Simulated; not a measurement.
# The band structure of CuCl

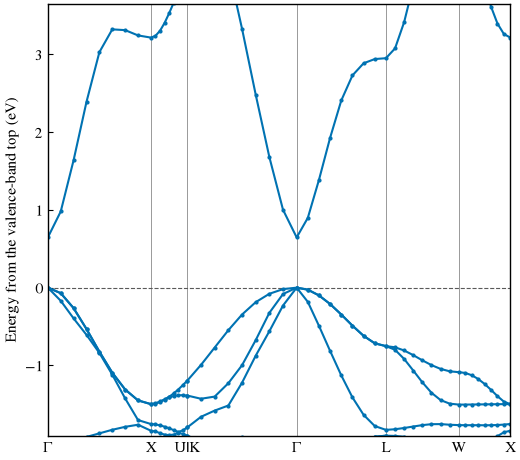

CuCl, cubic, space group F4̄3m (No. 216), a = 5.202 Å. The bands below were taken from an LDA calculation by the program (a plane-wave cutoff of 420 eV and 8 × 8 × 8 k-points). Dots are the computed points. Zero is the top of the valence band.

Both band edges lie at Γ on this path. The smallest gap on the path, 0.65 eV, is a vertical one to within 0.01 eV. Gaps from LDA tend to fall short of measured ones, often by a third or more.

Measured cost: 3 s on 4 threads of Intel Xeon Platinum 8488C (Sapphire Rapids), shared host (SCF, dense-mesh levels and bands, from a saved state, LDA, CuCl, 2 atoms, k-mesh 8×8×8, cutoff 420 eV, dense mesh 22×22×22). The earlier runs whose files it reads are not counted.
